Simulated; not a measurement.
# Single-point calculation, with input and output: Zn$_{32}$CuO$_{32}$ (part 1 of 3)

The run: single-point calculation of Zn$_{32}$CuO$_{32}$ (defect cell, 65 atoms in the cell). Method and program: DFT PBE, scalar-relativistic, plane waves, PAW, spin-polarised.

The structure derives from a Materials Project entry.

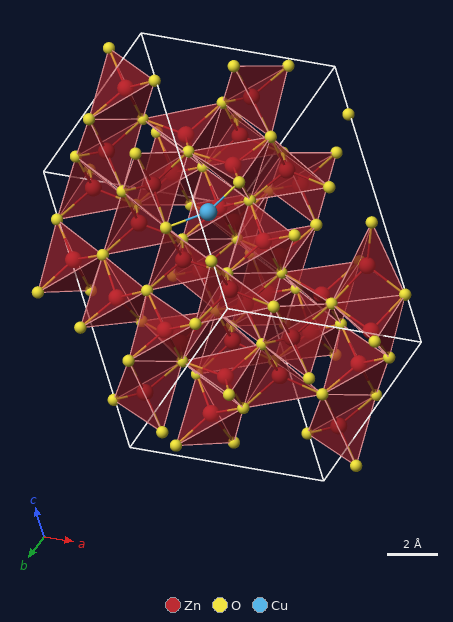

**Figure 1.** The input geometry (polyhedral view of the cell of the calculation, seen at an oblique angle; polyhedra are completed across the faces of the cell). An atom can appear more than once, as a periodic image.

## Input file
```yaml
crystal:
  lattice:
    - [5.51757, 5.51757, -3.258779]
    - [-5.51757, 5.51757, 3.258779]
    - [5.51757, -5.51757, 9.776337]
  atoms:
    - { symbol: Zn, position: [0.1771361526, 0.1689022182, 0.1755382607] }
    - { symbol: Zn, position: [0.1813944598, 0.439296771, 0.4206819289] }
    - { symbol: Zn, position: [0.6754817343, 0.6540736943, 0.1682890433] }
    - { symbol: Zn, position: [0.1813373337, 0.6727085811, 0.6706820947] }
    - { symbol: Zn, position: [0.1812213046, 0.9184397747, 0.922388809] }
    - { symbol: Zn, position: [0.6793594771, 0.9191263503, 0.4279126684] }
    - { symbol: Zn, position: [0.6951578834, 0.1744427001, 0.6750881207] }
    - { symbol: Zn, position: [0.6856343505, 0.4192091745, 0.9214425152] }
    - { symbol: Zn, position: [0.810788428, 0.3553977246, 0.3273634718] }
    - { symbol: Zn, position: [0.8187615899, 0.577624711, 0.5807357593] }
    - { symbol: Zn, position: [0.3210473863, 0.8254678998, 0.3296713257] }
    - { symbol: Zn, position: [0.8176085863, 0.8251391415, 0.8293049921] }
    - { symbol: Zn, position: [0.814445132, 0.0905228536, 0.0638032018] }
    - { symbol: Zn, position: [0.3388086845, 0.0813933004, 0.6025338466], spin: 0.2 }
    - { symbol: Zn, position: [0.3238080368, 0.3291977171, 0.8359894268] }
    - { symbol: Zn, position: [0.3160697414, 0.5757364442, 0.0817192096] }
    - { symbol: Zn, position: [0.4837313529, 0.9769201252, 0.1706524091] }
    - { symbol: Zn, position: [0.4949903782, 0.2366931772, 0.4246733843] }
    - { symbol: Zn, position: [0.0024859619, 0.4935196879, 0.1707294978] }
    - { symbol: Zn, position: [0.5000384961, 0.4867658554, 0.6727429492] }
    - { symbol: Zn, position: [0.4973613644, 0.7334876655, 0.9221660159] }
    - { symbol: Zn, position: [-0.0022658122, 0.7572140888, 0.4204322828] }
    - { symbol: Zn, position: [0.0025131253, 0.985488602, 0.673695862] }
    - { symbol: Zn, position: [0.0053173068, 0.2386746166, 0.9204687951] }
    - { symbol: Zn, position: [0.4967008762, 0.2514793208, 0.081976692] }
    - { symbol: Zn, position: [0.4972448445, 0.5093765369, 0.3319017903] }
    - { symbol: Zn, position: [-0.0045313297, 0.7652534448, 0.0808136888] }
    - { symbol: Zn, position: [0.5039758345, 0.760953925, 0.58320375] }
    - { symbol: Zn, position: [0.499457732, 0.00847599, 0.8331115122] }
    - { symbol: Zn, position: [-0.149615689, 0.0186381117, 0.2688726756], spin: 0.2 }
    - { symbol: Zn, position: [0.0058202298, 0.2619673022, 0.5819644396], spin: 0.2 }
    - { symbol: Zn, position: [0.0048130257, 0.5140560963, 0.8308305835] }
    - { symbol: O, position: [0.5012081491, 0.0128215398, 0.3333206459] }
    - { symbol: O, position: [0.5079822133, 0.2615490012, 0.5860034047] }
    - { symbol: O, position: [-0.002773956, 0.5258252283, 0.3295792987] }
    - { symbol: O, position: [0.5018581236, 0.5090000575, 0.8317095672] }
    - { symbol: O, position: [0.4992651516, 0.7573428326, 0.0814737322] }
    - { symbol: O, position: [-0.0030555137, 0.7605215259, 0.5769108028] }
    - { symbol: O, position: [-1.21746e-05, 0.0103510011, 0.8317772752] }
    - { symbol: O, position: [0.0058239004, 0.2689764674, 0.0808395457] }
    - { symbol: O, position: [0.4967116719, 0.4776611887, 0.1721597286] }
    - { symbol: O, position: [0.500824687, 0.7344868338, 0.4235395203] }
    - { symbol: O, position: [-0.0148101787, 0.9895037053, 0.1652188671] }
    - { symbol: O, position: [0.5211521582, 0.9888375562, 0.6810198642] }
    - { symbol: O, position: [0.5077984386, 0.2362590026, 0.9277732393] }
    - { symbol: O, position: [-0.0074259508, 0.2469874164, 0.4167270257], spin: 0.2 }
    - { symbol: O, position: [0.0027662823, 0.4873102545, 0.6711590046] }
    - { symbol: O, position: [0.0006687228, 0.7372610116, 0.9228863779] }
    - { symbol: O, position: [0.6944302413, 0.1541094009, 0.1800180176] }
    - { symbol: O, position: [0.6777697487, 0.4180933514, 0.4231942679] }
    - { symbol: O, position: [0.1830992338, 0.6759524613, 0.1710188302] }
    - { symbol: O, position: [0.6836584276, 0.666024207, 0.6718495041] }
    - { symbol: O, position: [0.6792766583, 0.9121050355, 0.9190061111] }
    - { symbol: O, position: [0.211558792, 0.9116539906, 0.4395688973], spin: 0.2 }
    - { symbol: O, position: [0.1865702857, 0.170178879, 0.677833486], spin: 0.2 }
    - { symbol: O, position: [0.1859696476, 0.4216924471, 0.9226075352] }
    - { symbol: O, position: [0.3138364987, 0.0765819924, 0.0836338676] }
    - { symbol: O, position: [0.3131640686, 0.3304604762, 0.332399436] }
    - { symbol: O, position: [0.8171584779, 0.5792725612, 0.0801907902] }
    - { symbol: O, position: [0.3187813792, 0.5804943909, 0.5820687894] }
    - { symbol: O, position: [0.3159761404, 0.8275291835, 0.8312306903] }
    - { symbol: O, position: [0.803390542, 0.8296013452, 0.3248078616] }
    - { symbol: O, position: [0.8246546973, 0.0800080736, 0.581154292] }
    - { symbol: O, position: [0.8241061915, 0.3327676046, 0.8331365214] }
    - { symbol: Cu, position: [0.1362403393, 0.0978587648, 0.4163736217], spin: 0.2 }
magnetization:
  spin_polarized: true
basis:
  ecutwfc: 420
  fft_grid_basis: typed
kpoints:
  mp_grid: { grid: [2, 2, 2] }
hamiltonian:
  xc: pbe
  pseudopotentials: { kind: paw }
scf:
  occupations: { method: gaussian, width: 0.05 }
output:
  forces: true
  stress: false
  eigenvalues: true
  bader: true
  write_density: true
  volumetric_format: npy
  populations: true
```

Run on 8 threads of Arm Neoverse V1, 24 GiB of memory available, shared host.

Command:
```bash
dft run input.yaml --threads 8 --pin off --max-ram 16384MiB --backend cpu --events-out ev --progress --plain --runs-dir out
```

## The program's output
```
Engine: dft, aarch64-unknown-linux-gnu
Pseudopotentials: kind: paw
Pseudopotential: Zn, paw, valence charge 12, recommended cutoff 420 eV (normal), Zn.paw
Pseudopotential: O, paw, valence charge 6, recommended cutoff 420 eV (normal), O.paw
Pseudopotential: Cu, paw, valence charge 19, recommended cutoff 420 eV (normal), Cu.paw
Functional definition: PBE
  parameter kappa = 0.804
  parameter beta = 0.06672455060314922
  exchange = pbe_x(kappa = kappa, mu = beta*pi^2/3)
  correlation = pbe_c(beta = beta)
Crystal: 65 atoms, lattice volume = 793.671 Å³
Basis set: ecut = 420 eV, 15551 PW (Γ), exchange–correlation on 120×120×180 points (8 copies of the dense FFT grid, shifted against one another)
Bands: 364, of which v1, the nominal top of the filled ones, is band 298 counted from 1 (297 counted from 0)
Symmetry: 1 space group operations
Space group: P1 (ITA 1), of the structure as read, at distance tolerance 9.3e-5 Å
Magnetic group: BNS 1.1 (UNI 1), of the structure as read, at distance tolerance 9.3e-5 Å
k-points: 8
Non-local potential: Zn, projectors of the file, l = 0: 2, l = 1: 2, l = 2: 3, l = 3: 1
Non-local potential: O, projectors of the file, l = 0: 2, l = 1: 2, l = 2: 1
Non-local potential: Cu, projectors of the file, l = 0: 3, l = 1: 2, l = 2: 3, l = 3: 1
PAW form: soft (Blöchl's): semilocal exchange-correlation on the pseudo side does not see the compensation charge
PAW one-centre angular grid: Zn, 590 points (default); XC on 64 Gauss nodes
PAW one-centre angular grid: O, 110 points (default); XC on 64 Gauss nodes
PAW one-centre angular grid: Cu, 590 points (default); XC on 64 Gauss nodes
Initial density: superposition of atomic densities (chi_scale 0.1, normalization cell, long waves kept (reshape's long-wave potential 0.22 eV rms))
Starting moments: Σ|m| = 1.4 μB on 7 of 65 sites
Initial wavefunctions: pseudopotential atomic-orbital guess
Functional: x = pbe(κ = 0.804, μ = 0.2195149727645171), c = pbe(β = 0.06672455060314922)
SCF iter   1: F=—  HF=-131014.005479 eV  |F-HF|=—  |Δ(HF+E_count)|=         —  Δρ=5.13e-2 (↑4.76e-2 ↓5.13e-2)  dr2=4.26e1  dr2_m=3.79e-1  M=0.142 μB ∫|m|=0.236 μB  β_m=0.30  ethr=3.10e-3  ⟨swp⟩=6.0  Hψ=21425  notcnv=0  defer=4
preconditioner: auto → Kerker (q_TF=auto, 2.600 Å⁻¹)  [metal: Δε(μ)=0.023 eV  Ē_g=13.751 eV  σ=0.050 eV  W_gap=0.25  n_scr=238 (ndim 8)  ℏωp=31.9 eV  f_vac=0.005  D(μ)=7.04/eV (n_scr^D=28)]
spin=Collinear: Kerker preconditioning applied to the charge; magnetization (m = ρ↑ − ρ↓) channel mixes plain (no charge-response kernel on spin).
SCF iter   2: F=—  HF=-131004.327374 eV  |F-HF|=—  |Δ(HF+E_count)|=    9.68e0  Δρ=2.86e-2 (↑2.67e-2 ↓2.86e-2)  dr2=1.52e1  dr2_m=1.95e-1  M=0.087 μB ∫|m|=0.187 μB  β_m=0.30  ethr=3.10e-3  ⟨swp⟩=2.0  Hψ=11008  notcnv=0  defer=944
SCF iter   3: F=—  HF=-131000.242169 eV  |F-HF|=—  |Δ(HF+E_count)|=    4.09e0  Δρ=9.15e-3 (↑8.25e-3 ↓9.15e-3)  dr2=2.61e0  dr2_m=1.02e-1  M=0.059 μB ∫|m|=0.148 μB  β_m=0.30  ethr=2.56e-3  ⟨swp⟩=2.2  Hψ=8988  notcnv=0  defer=940
SCF iter   4: F=—  HF=-130999.228528 eV  |F-HF|=—  |Δ(HF+E_count)|=    1.01e0  Δρ=5.61e-3 (↑5.61e-3 ↓4.86e-3)  dr2=8.95e-1  dr2_m=5.33e-2  M=0.039 μB ∫|m|=0.118 μB  β_m=0.30  ethr=4.39e-4  ⟨swp⟩=2.0  Hψ=9118  notcnv=0  defer=941
SCF iter   5: F=—  HF=-130999.585854 eV  |F-HF|=—  |Δ(HF+E_count)|=   3.57e-1  Δρ=5.36e-3 (↑5.36e-3 ↓4.62e-3)  dr2=4.14e-1  dr2_m=2.81e-2  M=0.029 μB ∫|m|=0.095 μB  β_m=0.30  ethr=1.50e-4  ⟨swp⟩=2.3  Hψ=10004  notcnv=0  defer=941
SCF iter   6: F=—  HF=-130999.469015 eV  |F-HF|=—  |Δ(HF+E_count)|=   1.17e-1  Δρ=2.17e-3 (↑2.17e-3 ↓2.02e-3)  dr2=1.19e-1  dr2_m=1.49e-2  M=0.022 μB ∫|m|=0.076 μB  β_m=0.30  ethr=6.96e-5  ⟨swp⟩=2.8  Hψ=10814  notcnv=0  defer=946
SCF iter   7: F=—  HF=-130999.444426 eV  |F-HF|=—  |Δ(HF+E_count)|=   2.46e-2  Δρ=1.92e-3 (↑1.35e-3 ↓1.92e-3)  dr2=8.16e-2  dr2_m=8.04e-3  M=0.018 μB ∫|m|=0.061 μB  β_m=0.30  ethr=2.00e-5  ⟨swp⟩=3.0  Hψ=9578  notcnv=0  defer=946
Mixer restart at iter 7: flushing history
spin-set hold released at iteration 7 (site moments contracting): the magnetisation degrees of freedom join the quasi-Newton model from the next iteration; the mixer history was flushed
SCF iter   8: F=—  HF=-130999.468097 eV  |F-HF|=—  |Δ(HF+E_count)|=   2.37e-2  Δρ=1.37e-3 (↑1.02e-3 ↓1.37e-3)  dr2=6.28e-2  dr2_m=4.36e-3  M=0.014 μB ∫|m|=0.049 μB  β_m=0.65  ethr=1.37e-5  ⟨swp⟩=1.8  Hψ=5017  notcnv=0  defer=946
SCF iter   9: F=—  HF=-130999.504543 eV  |F-HF|=—  |Δ(HF+E_count)|=   3.64e-2  Δρ=1.27e-3 (↑1.23e-3 ↓1.27e-3)  dr2=6.41e-2  dr2_m=3.17e-5  M=0.002 μB ∫|m|=0.010 μB  β_m=0.52  ethr=1.06e-5  ⟨swp⟩=2.0  Hψ=9724  notcnv=0  defer=946
SCF iter  10: F=—  HF=-130999.495852 eV  |F-HF|=—  |Δ(HF+E_count)|=   8.69e-3  Δρ=4.53e-4 (↑4.51e-4 ↓4.53e-4)  dr2=2.45e-2  dr2_m=8.55e-5  M=0.000 μB ∫|m|=0.003 μB  β_m=0.73  ethr=1.06e-5  ⟨swp⟩=2.0  Hψ=9738  notcnv=0  defer=946
SCF iter  11: F=—  HF=-130999.494357 eV  |F-HF|=—  |Δ(HF+E_count)|=   1.49e-3  Δρ=3.15e-4 (↑3.14e-4 ↓3.15e-4)  dr2=1.49e-2  dr2_m=5.46e-7  M=0.000 μB ∫|m|=0.001 μB  β_m=0.67  ethr=4.12e-6  ⟨swp⟩=2.1  Hψ=11484  notcnv=0  defer=940
SCF iter  12: F=—  HF=-130999.492547 eV  |F-HF|=—  |Δ(HF+E_count)|=   1.81e-3  Δρ=1.25e-4 (↑1.20e-4 ↓1.25e-4)  dr2=7.82e-3  dr2_m=3.49e-6  M=-0.000 μB ∫|m|=0.001 μB  β_m=0.75  ethr=2.51e-6  ⟨swp⟩=2.1  Hψ=7805  notcnv=0  defer=940
SCF iter  13: F=—  HF=-130999.490963 eV  |F-HF|=—  |Δ(HF+E_count)|=   1.58e-3  Δρ=2.06e-4 (↑2.06e-4 ↓1.88e-4)  dr2=2.44e-3  dr2_m=4.64e-6  M=-0.001 μB ∫|m|=0.003 μB  β_m=0.71  ethr=1.31e-6  ⟨swp⟩=3.0  Hψ=9826  notcnv=0  defer=940
SCF iter  14: F=—  HF=-130999.490574 eV  |F-HF|=—  |Δ(HF+E_count)|=   3.89e-4  Δρ=9.53e-5 (↑9.53e-5 ↓7.46e-5)  dr2=7.98e-4  dr2_m=6.29e-6  M=-0.001 μB ∫|m|=0.003 μB  β_m=0.79  ethr=4.09e-7  ⟨swp⟩=3.0  Hψ=9614  notcnv=0  defer=940
SCF iter  15: F=—  HF=-130999.490506 eV  |F-HF|=—  |Δ(HF+E_count)|=   6.77e-5  Δρ=4.12e-5 (↑3.88e-5 ↓4.12e-5)  dr2=3.86e-4  dr2_m=8.49e-7  M=-0.000 μB ∫|m|=0.001 μB  β_m=0.89  ethr=1.34e-7  ⟨swp⟩=2.0  Hψ=5388  notcnv=0  defer=940
SCF iter  16: F=—  HF=-130999.490467 eV  |F-HF|=—  |Δ(HF+E_count)|=   3.89e-5  Δρ=5.36e-5 (↑5.36e-5 ↓5.19e-5)  dr2=1.91e-4  dr2_m=2.15e-7  M=0.000 μB ∫|m|=0.000 μB  β_m=0.92  ethr=6.49e-8  ⟨swp⟩=2.0  Hψ=9434  notcnv=0  defer=940
SCF iter  17: F=—  HF=-130999.490442 eV  |F-HF|=—  |Δ(HF+E_count)|=   2.46e-5  Δρ=3.74e-5 (↑3.74e-5 ↓3.44e-5)  dr2=5.65e-5  dr2_m=3.64e-7  M=0.000 μB ∫|m|=0.001 μB  β_m=0.77  ethr=3.22e-8  ⟨swp⟩=2.1  Hψ=9602  notcnv=0  defer=940
SCF iter  18: F=—  HF=-130999.490773 eV  |F-HF|=—  |Δ(HF+E_count)|=   3.31e-4  Δρ=4.46e-5 (↑4.02e-5 ↓4.46e-5)  dr2=4.16e-5  dr2_m=1.90e-7  M=0.000 μB ∫|m|=0.001 μB  β_m=0.64  ethr=9.50e-9  ⟨swp⟩=2.0  Hψ=10408  notcnv=0  defer=940
SCF iter  19: F=—  HF=-130999.490766 eV  |F-HF|=—  |Δ(HF+E_count)|=   7.44e-6  Δρ=1.30e-5 (↑1.30e-5 ↓1.02e-5)  dr2=7.89e-6  dr2_m=2.65e-7  M=0.000 μB ∫|m|=0.001 μB  β_m=0.73  ethr=6.99e-9  ⟨swp⟩=2.0  Hψ=9701  notcnv=0  defer=940
SCF iter  20: F=—  HF=-130999.490767 eV  |F-HF|=—  |Δ(HF+E_count)|=   8.72e-7  Δρ=5.46e-6 (↑5.46e-6 ↓4.77e-6)  dr2=2.41e-6  dr2_m=7.90e-9  M=0.000 μB ∫|m|=0.000 μB  β_m=0.86  ethr=1.33e-9  ⟨swp⟩=2.0  Hψ=9650  notcnv=0  defer=940
SCF iter  21: F=—  HF=-130999.490767 eV  |F-HF|=—  |Δ(HF+E_count)|=   3.89e-7  Δρ=4.88e-6 (↑4.88e-6 ↓4.88e-6)  dr2=1.24e-6  dr2_m=1.02e-10  M=0.000 μB ∫|m|=0.000 μB  β_m=0.79  ethr=4.05e-10  ⟨swp⟩=2.0  Hψ=9264  notcnv=0  defer=940
SCF iter  22: F=—  HF=-130999.490767 eV  |F-HF|=—  |Δ(HF+E_count)|=   1.33e-7  Δρ=4.22e-6 (↑4.02e-6 ↓4.22e-6)  dr2=4.98e-7  dr2_m=4.61e-10  M=-0.000 μB ∫|m|=0.000 μB  β_m=0.68  ethr=2.09e-10  ⟨swp⟩=2.0  Hψ=9624  notcnv=0  defer=940
SCF iter  23: F=—  HF=-130999.490767 eV  |F-HF|=—  |Δ(HF+E_count)|=   8.08e-8  Δρ=1.86e-6 (↑1.86e-6 ↓1.53e-6)  dr2=1.35e-7  dr2_m=1.78e-9  M=-0.000 μB ∫|m|=0.000 μB  β_m=0.78  ethr=8.37e-11  ⟨swp⟩=2.0  Hψ=9648  notcnv=0  defer=940
SCF iter  24: F=-130999.490767 eV  HF=-130999.490767 eV  |F-HF|=7.83e-8  |Δ(HF+E_count)|=   1.18e-8  Δρ=1.34e-6 (↑1.34e-6 ↓1.21e-6)  dr2=6.42e-8  dr2_m=3.73e-10  M=-0.000 μB ∫|m|=0.000 μB  ethr=1.68e-11  ⟨swp⟩=10.6  Hψ=27824  notcnv=0
SCF 1 converged in 24 iterations: F = -130999.490767 eV  dr2 = 6.42e-8
  greatest PAW one-centre occupation: 1.000 electrons in one spin orbital (limit 2), on the Cu atom at site 64 (counted from 0), in its partial waves of l = 0
```
